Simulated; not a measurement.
# TaCuN₂: electrons along c and perpendicular to it

TaCuN₂ in the trigonal space group R3̄m, a = 3.122 Å and c = 17.342 Å. The plot compares the c axis with directions perpendicular to it, at 300 K. The bands were computed in the unnamed code with PBEsol on 18 × 18 × 18 k-points. The Boltzmann equation is solved for rigid bands with a constant relaxation time τ.

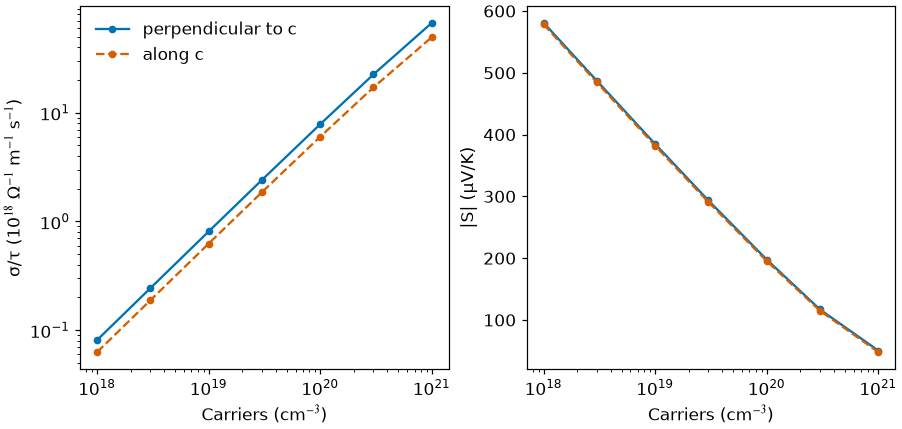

At 10²⁰ electrons per cm³ σ/τ is 1.3 times as large perpendicular to c as along it, while |S| differs by 2 µV/K (198 perpendicular to c, 195 along it). The ratio is that of σ/τ; a relaxation time that depends on direction would change it. Spin–orbit coupling is left out.

Measured cost of this study's runs, whether or not they are used above (unnamed code, PBEsol, TaCuN2, 4 atoms, cutoff 420 eV), all on 2 threads of Intel Xeon Platinum 8259CL at 2.50GHz (Skylake/Cascade Lake), shared host:

| run | k-mesh | dense mesh | runs | wall time |
| --- | --- | --- | --- | --- |
| SCF | 6×6×6 | – | 1 | 1.7 s |
| cell relaxation | 9×9×9 | – | 1 | 18 s |
| cell relaxation | 15×15×15 | – | 2 | 42 to 65 s each |
| SCF | 15×15×15 | – | 1 | 13 s |
| SCF, dense-mesh levels and bands, from a saved state | 15×15×15 | 18×18×18 | 1 | 24 s |
| SCF and states at listed k-points, from a saved state | 15×15×15 | – | 3 | 13 to 18 s each |
